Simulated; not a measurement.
**CH2B (doublet): from Hartree-Fock to the top rungs at scale of all distances = 1.481, cc-pVDZ**

How much of the correlation energy of CH2B (doublet) does each wave-function method recover here?

Method: cc-pVDZ, core rule «outside noble gas», up to 2 orbitals frozen; program: unnamed code, Gaussian basis.

The runs, in order: UHF; CCSD(T) on ROHF; CCSD(T) on UHF; BCCD(T) on ROHF; CISD; CCSDT(Q) on ROHF; CCSDT(Q) on UHF; CASSCF and MRCISD+Q, 3 electrons in 3 orbitals; CASSCF and NEVPT2, 3 electrons in 3 orbitals; CASSCF and MRCISD+Q, 9 electrons in 10 orbitals; CASSCF and NEVPT2, 9 electrons in 10 orbitals.

18 further runs of the same task are left out: 1 for a known fault of the program, 1 for a mislabelled method, 13 that didn't finish, 3 set aside as unsound or not needed.

**1. The geometry**

The geometry derives from a PBE0/def2-TZVP stationary point (not a proven minimum). All distances are scaled together.

4 atoms, charge 0, spin multiplicity 2.

Atoms are counted from 1 here; the program's logs count them from 0.

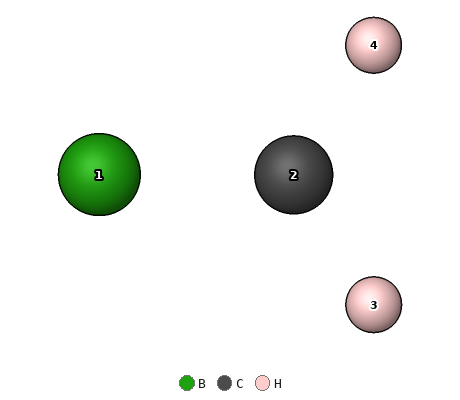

The geometry (boron green, carbon dark grey, hydrogen pink); atoms are numbered from 1 in the order of the file.

In the tables R marks a restricted open-shell determinant and U an unrestricted one; 'valence' is the active space of 9 electrons in 10 orbitals; 'pair' is the active space of 3 electrons in 3 orbitals; energies count from the table's Hartree-Fock row.

**2. UHF**

Contents of in.yaml:

```yaml
crystal:
  periodic: [false, false, false]
  atoms:
    - {symbol: B, position_ang: [0.000000, 0.000000, 1.224048]}
    - {symbol: C, position_ang: [0.000000, 0.000000, -0.822464]}
    - {symbol: H, position_ang: [0.000000, -1.370159, -1.664191]}
    - {symbol: H, position_ang: [0.000000, 1.370159, -1.664191]}
basis:
  gaussian: {orbitals: cc-pVDZ}
magnetization: {spin_polarized: true, initial_magnetization: 1}
hamiltonian: {xc: hf}
output: {orbitals: {seedname: orbitals}}
```

Started as:

```bash
$ dft run in.yaml --threads 1 --pin off --events-out ev --progress --plain --max-ram 2393MiB
```

The log of the run:

```text
Functional definition: HF
  name "HF"
  cite "Fock, Z. Phys. 61, 126 (1930) doi:10.1007/BF01340294"
  parent pbe
  exchange = exact_x
  correlation = 0
358 factors; integrals over basis functions are off by at most 1.3e-3 eV
mean field evaluation 1: about -1722.7001 eV, gradient 8.5e0 eV
mean field evaluation 2: about -1722.7006 eV, gradient 8.5e0 eV
mean field evaluation 4: about -1723.7796 eV, gradient 2.3e0 eV
mean field evaluation 8: about -1723.9959 eV, gradient 5.0e-1 eV
mean field evaluation 16: about -1724.0539 eV, gradient 1.1e-5 eV
mean field evaluation 32: about -1724.0866 eV, gradient 3.1e-2 eV
mean field evaluation 64: about -1724.0335 eV, gradient 8.1e-1 eV
mean field evaluation 96: about -1723.4507 eV, gradient 3.8e0 eV
mean field evaluation 128: about -1723.7874 eV, gradient 1.7e0 eV
mean field evaluation 160: about -1723.1831 eV, gradient 4.1e0 eV
mean field evaluation 192: about -1721.5002 eV, gradient 1.3e0 eV
mean field evaluation 224: about -1723.0521 eV, gradient 6.6e-5 eV
mean field -1724.10580974 eV, -63.3597198672 hartree, gradient 7.4e-6 eV, S^2 1.284308; 8 other end points of the search recorded, 0 dependent functions left out
reference -1724.10580974 eV, -63.3597198672 hartree; 7, 6 occupied and 31, 32 virtual orbitals, 358 factors
Total energy: -1724.10580974 eV, -63.3597198672 hartree
```

Wall time 0.75 s (1 thread of Arm Neoverse V1, shared host).

From the report: ⟨S²⟩ of the determinant 1.284 (pure doublet: 0.75). The determinant is far from a pure spin state, so its energy mixes those of several spin states (harmless only where they are near-degenerate, as at dissociation).

**3. CCSD(T) on ROHF**

Changes to in.yaml since step 2:

```diff
@@ -9,4 +9,3 @@
   gaussian: {orbitals: cc-pVDZ}
-magnetization: {spin_polarized: true, initial_magnetization: 1}
-hamiltonian: {xc: hf}
-output: {orbitals: {seedname: orbitals}}
+magnetization: {spin_polarized: false, initial_magnetization: 1}
+correlation: {method: ccsd_t, electrons: outside_noble_gas}
```

Launched as before.

The log of the run (excerpt; [...] marks lines left out):

```text
Functional definition: HF
  name "HF"
  cite "Fock, Z. Phys. 61, 126 (1930) doi:10.1007/BF01340294"
  parent pbe
[...]
358 factors; integrals over basis functions are off by at most 1.3e-3 eV
[...]
mean field -1723.76323964 eV, -63.3471306482 hartree, gradient 1.9e-6 eV, S^2 0.750000; 8 other end points of the search recorded, 0 dependent functions left out
[...]
determinant -1723.76323964 eV, -63.3471306482 hartree, with singles and doubles -1730.40428355 eV, -63.5911845102 hartree
determinant -1721.35129880 eV, -63.2584934571 hartree, with singles and doubles -1727.78730537 eV, -63.4950123359 hartree
determinant -1721.02932186 eV, -63.2466610227 hartree, with singles and doubles -1728.64712674 eV, -63.5266101887 hartree
determinant -1720.43696446 eV, -63.2248922898 hartree, with singles and doubles -1727.09712212 eV, -63.4696485694 hartree
unrestricted determinant -1724.10580974 eV, -63.3597198672 hartree, S^2 1.2843
2 core orbitals not correlated: weight in the atoms' cores, before any rotation towards them, 1.000 or more for the frozen orbitals, at most 0.000 for the correlated occupied ones
reference -1723.76323964 eV, -63.3471306482 hartree; 5, 4 occupied and 31, 32 virtual orbitals, 358 factors
second order -5.22274940 eV of doubles, -0.07382720 eV of singles
cycle   1  -6.64093839 eV  change    1.1e-4 eV  update   2.4e-3
[...]
cycle   9  -6.64224472 eV  change    7.0e-6 eV  update   3.7e-6
perturbative correction -0.29244938 eV, -0.0107473164 hartree
Total energy: -1730.69793374 eV, -63.6019759559 hartree
```

Run time: 2.8 s. Hardware: 1 thread of Arm Neoverse V1, shared host.

From the report: correlation -6.9347 eV; T1 0.034; largest double amplitude 0.08.

**4. CCSD(T) on UHF**

Changes to in.yaml since step 3:

```diff
@@ -9,3 +9,3 @@
   gaussian: {orbitals: cc-pVDZ}
-magnetization: {spin_polarized: false, initial_magnetization: 1}
+magnetization: {spin_polarized: true, initial_magnetization: 1}
 correlation: {method: ccsd_t, electrons: outside_noble_gas}
```

Same command.

The log of the run (excerpt; [...] marks lines left out):

```text
Functional definition: HF
  name "HF"
  cite "Fock, Z. Phys. 61, 126 (1930) doi:10.1007/BF01340294"
  parent pbe
[...]
358 factors; integrals over basis functions are off by at most 1.3e-3 eV
[...]
mean field -1724.10580974 eV, -63.3597198672 hartree, gradient 2.4e-6 eV, S^2 1.284307; 26 other end points of the search recorded, 0 dependent functions left out
determinant -1724.10580974 eV, -63.3597198672 hartree, with singles and doubles -1730.34489359 eV, -63.5890019694 hartree
determinant -1723.05209087 eV, -63.3209964129 hartree, with singles and doubles -1728.67249253 eV, -63.5275423643 hartree
determinant -1722.97813367 eV, -63.3182785357 hartree, with singles and doubles -1728.39012200 eV, -63.5171654386 hartree
determinant -1722.64016363 eV, -63.3058583661 hartree, with singles and doubles -1728.56793784 eV, -63.5237000502 hartree
[...]
determinant -1721.42030259 eV, -63.2610292996 hartree, with singles and doubles -1728.68767150 eV, -63.5281001811 hartree
determinant -1720.97227622 eV, -63.2445646343 hartree, with singles and doubles -1727.11347377 eV, -63.4702494813 hartree
determinant -1720.74780219 eV, -63.2363153656 hartree, with singles and doubles -1726.35439824 eV, -63.4423539705 hartree
determinant -1724.05391209 eV, -63.3578126635 hartree, with singles and doubles -1730.39061492 eV, -63.5906821976 hartree
2 core orbitals not correlated: weight in the atoms' cores, before any rotation towards them, 1.000 or more for the frozen orbitals, at most 0.000 for the correlated occupied ones
reference -1724.10580974 eV, -63.3597198672 hartree; 5, 4 occupied and 31, 32 virtual orbitals, 358 factors
second order -4.54849734 eV of doubles, -0.00000000 eV of singles
cycle   1  -6.24513457 eV  change   -6.1e-3 eV  update   1.2e-2
[...]
cycle  12  -6.28655932 eV  change   -3.6e-6 eV  update   7.2e-6
perturbative correction -0.28349078 eV, -0.0104180942 hartree
Total energy: -1730.67585985 eV, -63.6011647552 hartree
```

Wall time 6.5 s (1 thread of Arm Neoverse V1, shared host).

From the report: ⟨S²⟩ of the determinant 1.284 (pure doublet: 0.75); correlation -6.5701 eV; T1 0.097; largest double amplitude 0.09. The determinant is far from a pure spin state, so its energy mixes those of several spin states (harmless only where they are near-degenerate, as at dissociation).

**5. BCCD(T) on ROHF**

Changes to in.yaml since step 4:

```diff
@@ -9,3 +9,3 @@
   gaussian: {orbitals: cc-pVDZ}
-magnetization: {spin_polarized: true, initial_magnetization: 1}
-correlation: {method: ccsd_t, electrons: outside_noble_gas}
+magnetization: {spin_polarized: false, initial_magnetization: 1}
+correlation: {method: bccd_t, electrons: outside_noble_gas}
```

The command is unchanged.

The log of the run (excerpt; [...] marks lines left out):

```text
Functional definition: HF
  name "HF"
  cite "Fock, Z. Phys. 61, 126 (1930) doi:10.1007/BF01340294"
  parent pbe
[...]
358 factors; integrals over basis functions are off by at most 1.3e-3 eV
[...]
mean field -1723.76323964 eV, -63.3471306482 hartree, gradient 1.9e-6 eV, S^2 0.750000; 8 other end points of the search recorded, 0 dependent functions left out
[...]
determinant -1723.76323964 eV, -63.3471306482 hartree, with singles and doubles -1730.40428355 eV, -63.5911845102 hartree
determinant -1721.35129880 eV, -63.2584934571 hartree, with singles and doubles -1727.78730537 eV, -63.4950123359 hartree
determinant -1721.02932186 eV, -63.2466610227 hartree, with singles and doubles -1728.64712674 eV, -63.5266101887 hartree
determinant -1720.43696446 eV, -63.2248922898 hartree, with singles and doubles -1727.09712212 eV, -63.4696485694 hartree
unrestricted determinant -1724.10580974 eV, -63.3597198672 hartree, S^2 1.2843
2 core orbitals not correlated: weight in the atoms' cores, before any rotation towards them, 1.000 or more for the frozen orbitals, at most 0.000 for the correlated occupied ones
reference -1723.76323964 eV, -63.3471306482 hartree; 5, 4 occupied and 31, 32 virtual orbitals, 358 factors
second order -5.22274940 eV of doubles, -0.07382720 eV of singles
cycle   1  -6.62404339 eV  change    1.7e-2 eV  update   1.1e-2
[...]
cycle  11  -6.61791406 eV  change   -4.4e-6 eV  update   8.1e-6
perturbative correction -0.31679601 eV, -0.0116420386 hartree
Total energy: -1730.69794971 eV, -63.6019765426 hartree
```

It took 3 s on 1 thread of Arm Neoverse V1, shared host.

From the report: correlation -6.9347 eV; largest double amplitude 0.08.

**6. CISD**

Changes to in.yaml since step 5:

```diff
@@ -10,2 +10,2 @@
 magnetization: {spin_polarized: false, initial_magnetization: 1}
-correlation: {method: bccd_t, electrons: outside_noble_gas}
+correlation: {active_space: {ras: {orbitals: [4, 1, 31], electrons: 9, max_holes: 2, max_particles: 2}, fixed_orbitals: true}}
```

Same command.

The log of the run:

```text
Functional definition: HF
  name "HF"
  cite "Fock, Z. Phys. 61, 126 (1930) doi:10.1007/BF01340294"
  parent pbe
  exchange = exact_x
  correlation = 0
358 factors; integrals over basis functions are off by at most 1.3e-3 eV
mean field evaluation 1: about -1722.6917 eV, gradient 1.1e1 eV
mean field evaluation 2: about -1722.6923 eV, gradient 1.1e1 eV
mean field evaluation 4: about -1723.6334 eV, gradient 3.7e0 eV
mean field evaluation 8: about -1723.7631 eV, gradient 9.9e-2 eV
mean field evaluation 16: about -1721.0297 eV, gradient 4.5e-2 eV
mean field evaluation 32: about -1722.0086 eV, gradient 2.5e0 eV
mean field -1723.76323964 eV, -63.3471306482 hartree, gradient 1.9e-6 eV, S^2 0.750000; 7 other end points of the search recorded, 0 dependent functions left out
reference -1723.76323964 eV, -63.3471306482 hartree; 7, 6 occupied and 31, 32 virtual orbitals, 358 factors
state -1729.71764173 eV, -63.5659508889 hartree
Total energy: -1729.71764173 eV, -63.5659508889 hartree
```

Run time: 1.3 s. Hardware: 1 thread of Arm Neoverse V1, shared host.

From the report: 11,477 determinants.

**7. CCSDT(Q) on ROHF**

Changes to in.yaml since step 6:

```diff
@@ -10,2 +10,2 @@
 magnetization: {spin_polarized: false, initial_magnetization: 1}
-correlation: {active_space: {ras: {orbitals: [4, 1, 31], electrons: 9, max_holes: 2, max_particles: 2}, fixed_orbitals: true}}
+correlation: {method: ccsdt_q, electrons: outside_noble_gas}
```

Same command.

The log of the run (excerpt; [...] marks lines left out):

```text
Functional definition: HF
  name "HF"
  cite "Fock, Z. Phys. 61, 126 (1930) doi:10.1007/BF01340294"
  parent pbe
[...]
704 factors; integrals over basis functions are off by at most 1.8e-7 eV
[...]
mean field -1723.76325003 eV, -63.3471310300 hartree, gradient 1.9e-6 eV, S^2 0.750000; 8 other end points of the search recorded, 0 dependent functions left out
[...]
determinant -1723.76325003 eV, -63.3471310300 hartree, with singles and doubles -1730.40429532 eV, -63.5911849428 hartree
determinant -1721.35131127 eV, -63.2584939152 hartree, with singles and doubles -1727.78732860 eV, -63.4950131898 hartree
determinant -1721.02934045 eV, -63.2466617061 hartree, with singles and doubles -1728.64714468 eV, -63.5266108478 hartree
determinant -1720.43698813 eV, -63.2248931596 hartree, with singles and doubles -1727.09714933 eV, -63.4696495693 hartree
unrestricted determinant -1724.10581908 eV, -63.3597202101 hartree, S^2 1.2843
2 core orbitals not correlated: weight in the atoms' cores, before any rotation towards them, 1.000 or more for the frozen orbitals, at most 0.000 for the correlated occupied ones
reference -1723.76325003 eV, -63.3471310300 hartree; 5, 4 occupied and 31, 32 virtual orbitals, 704 factors
second order -5.22277652 eV of doubles, -0.07382669 eV of singles
cycle   1  -6.02712670 eV  change   -7.3e-1 eV  update   1.2e-1
[...]
cycle  24  -6.99566311 eV  change    2.4e-7 eV  update   3.4e-7
perturbative correction -0.02296577 eV, -0.0008439766 hartree
Total energy: -1730.78187891 eV, -63.6050608839 hartree
```

It took 15 s on 1 thread of Arm Neoverse V1, shared host.

From the report: correlation -7.0186 eV; T1 0.037; largest double amplitude 0.09.

**8. CCSDT(Q) on UHF**

Changes to in.yaml since step 7:

```diff
@@ -9,3 +9,3 @@
   gaussian: {orbitals: cc-pVDZ}
-magnetization: {spin_polarized: false, initial_magnetization: 1}
+magnetization: {spin_polarized: true, initial_magnetization: 1}
 correlation: {method: ccsdt_q, electrons: outside_noble_gas}
```

Same command.

The log of the run (excerpt; [...] marks lines left out):

```text
Functional definition: HF
  name "HF"
  cite "Fock, Z. Phys. 61, 126 (1930) doi:10.1007/BF01340294"
  parent pbe
[...]
704 factors; integrals over basis functions are off by at most 1.8e-7 eV
[...]
mean field -1724.10581908 eV, -63.3597202101 hartree, gradient 2.9e-6 eV, S^2 1.284311; 26 other end points of the search recorded, 0 dependent functions left out
determinant -1724.10581908 eV, -63.3597202101 hartree, with singles and doubles -1730.34490105 eV, -63.5890022436 hartree
determinant -1723.05210922 eV, -63.3209970872 hartree, with singles and doubles -1728.67251173 eV, -63.5275430696 hartree
determinant -1722.97815498 eV, -63.3182793189 hartree, with singles and doubles -1728.39014213 eV, -63.5171661785 hartree
determinant -1722.64017772 eV, -63.3058588837 hartree, with singles and doubles -1728.56795686 eV, -63.5237007493 hartree
[...]
determinant -1721.42032267 eV, -63.2610300374 hartree, with singles and doubles -1728.68769055 eV, -63.5281008810 hartree
determinant -1720.97229857 eV, -63.2445654557 hartree, with singles and doubles -1727.11350043 eV, -63.4702504611 hartree
determinant -1720.74783281 eV, -63.2363164909 hartree, with singles and doubles -1726.35443047 eV, -63.4423551547 hartree
determinant -1724.05391956 eV, -63.3578129380 hartree, with singles and doubles -1730.39062635 eV, -63.5906826173 hartree
2 core orbitals not correlated: weight in the atoms' cores, before any rotation towards them, 1.000 or more for the frozen orbitals, at most 0.000 for the correlated occupied ones
reference -1724.10581908 eV, -63.3597202101 hartree; 5, 4 occupied and 31, 32 virtual orbitals, 704 factors
second order -4.54851615 eV of doubles, -0.00000000 eV of singles
cycle   1  -5.24907400 eV  change   -7.0e-1 eV  update   1.2e-1
[...]
cycle  30  -6.64983093 eV  change   -7.5e-7 eV  update   1.0e-6
perturbative correction -0.02753761 eV, -0.0010119883 hartree
Total energy: -1730.78318761 eV, -63.6051089777 hartree
```

It took 23 s on 1 thread of Arm Neoverse V1, shared host.

From the report: ⟨S²⟩ of the determinant 1.284 (pure doublet: 0.75); correlation -6.6774 eV; T1 0.103; largest double amplitude 0.10. The determinant is far from a pure spin state, so its energy mixes those of several spin states (harmless only where they are near-degenerate, as at dissociation).

**9. CASSCF and MRCISD+Q, 3 electrons in 3 orbitals**

Changes to in.yaml since step 8:

```diff
@@ -9,3 +9,3 @@
   gaussian: {orbitals: cc-pVDZ}
-magnetization: {spin_polarized: true, initial_magnetization: 1}
-correlation: {method: ccsdt_q, electrons: outside_noble_gas}
+magnetization: {spin_polarized: false, initial_magnetization: 1}
+correlation: {method: fic_mrcisd_q, electrons: outside_noble_gas, active_space: {window: {electrons: 3, orbitals: 3}}}
```

Same command.

The log of the run (excerpt; [...] marks lines left out):

```text
Functional definition: HF
  name "HF"
  cite "Fock, Z. Phys. 61, 126 (1930) doi:10.1007/BF01340294"
  parent pbe
[...]
358 factors; integrals over basis functions are off by at most 1.3e-3 eV
[...]
mean field -1723.76323964 eV, -63.3471306482 hartree, gradient 1.9e-6 eV, S^2 0.750000; 7 other end points of the search recorded, 0 dependent functions left out
reference -1723.76323964 eV, -63.3471306482 hartree; 7, 6 occupied and 31, 32 virtual orbitals, 358 factors
state -1724.71543232 eV, -63.3821230835 hartree
contracted CI cycle   1: correlation 0.00000000 eV, 0.0000000000 hartree, residual 1.64e1 eV
contracted CI cycle   2: correlation -4.90409673 eV, -0.1802222308 hartree, residual 3.49e0 eV
contracted CI cycle   3: correlation -5.19479602 eV, -0.1909052326 hartree, residual 1.26e0 eV
contracted CI cycle   4: correlation -5.23146284 eV, -0.1922527134 hartree, residual 4.03e-1 eV
[...]
contracted CI cycle   4: correlation -5.49095998 eV, -0.2017890575 hartree, residual 4.76e-1 eV
contracted CI cycle   5: correlation -5.49648484 eV, -0.2019920924 hartree, residual 2.10e-1 eV
contracted CI cycle   6: correlation -5.49772294 eV, -0.2020375916 hartree, residual 9.39e-2 eV
contracted CI cycle   7: correlation -5.49795926 eV, -0.2020462761 hartree, residual 3.51e-2 eV
contracted CI cycle   8: correlation -5.49798950 eV, -0.2020473874 hartree, residual 1.29e-2 eV
contracted CI cycle   9: correlation -5.49799359 eV, -0.2020475377 hartree, residual 4.88e-3 eV
contracted CI cycle  10: correlation -5.49799416 eV, -0.2020475585 hartree, residual 1.80e-3 eV
contracted CI cycle  11: correlation -5.49799423 eV, -0.2020475614 hartree, residual 7.74e-4 eV
state -1724.35206654 eV, -63.3687696377 hartree; corrected -1730.65044741 eV, -63.6002308655 hartree
state -1724.71543232 eV, -63.3821230835 hartree; corrected -1730.70658087 eV, -63.6022937317 hartree
Total energy: -1730.70658087 eV, -63.6022937317 hartree
```

It took 1.3 s on 1 thread of Arm Neoverse V1, shared host.

From the report: 5 determinants; active occupations 1.91, 1.00, 0.09.

**10. CASSCF and NEVPT2, 3 electrons in 3 orbitals**

Changes to in.yaml since step 9:

```diff
@@ -10,2 +10,2 @@
 magnetization: {spin_polarized: false, initial_magnetization: 1}
-correlation: {method: fic_mrcisd_q, electrons: outside_noble_gas, active_space: {window: {electrons: 3, orbitals: 3}}}
+correlation: {method: sc_nevpt2, electrons: outside_noble_gas, active_space: {window: {electrons: 3, orbitals: 3}}}
```

Same command.

The log of the run (excerpt; [...] marks lines left out):

```text
Functional definition: HF
  name "HF"
  cite "Fock, Z. Phys. 61, 126 (1930) doi:10.1007/BF01340294"
  parent pbe
[...]
358 factors; integrals over basis functions are off by at most 1.3e-3 eV
[...]
mean field -1723.76323964 eV, -63.3471306482 hartree, gradient 1.9e-6 eV, S^2 0.750000; 7 other end points of the search recorded, 0 dependent functions left out
reference -1723.76323964 eV, -63.3471306482 hartree; 7, 6 occupied and 31, 32 virtual orbitals, 358 factors
state -1724.71543232 eV, -63.3821230835 hartree
state -1724.71543232 eV, -63.3821230835 hartree; corrected -1729.19770839 eV, -63.5468436911 hartree
state -1724.35206654 eV, -63.3687696377 hartree
state -1724.35206654 eV, -63.3687696377 hartree; corrected -1729.13072751 eV, -63.5443821889 hartree
state -1724.71543232 eV, -63.3821230835 hartree; corrected -1729.19770839 eV, -63.5468436911 hartree
Total energy: -1729.19770839 eV, -63.5468436911 hartree
```

Wall time 0.84 s (1 thread of Arm Neoverse V1, shared host).

From the report: 5 determinants; active occupations 1.91, 1.00, 0.09.

(Continued in part 2 of 2.)
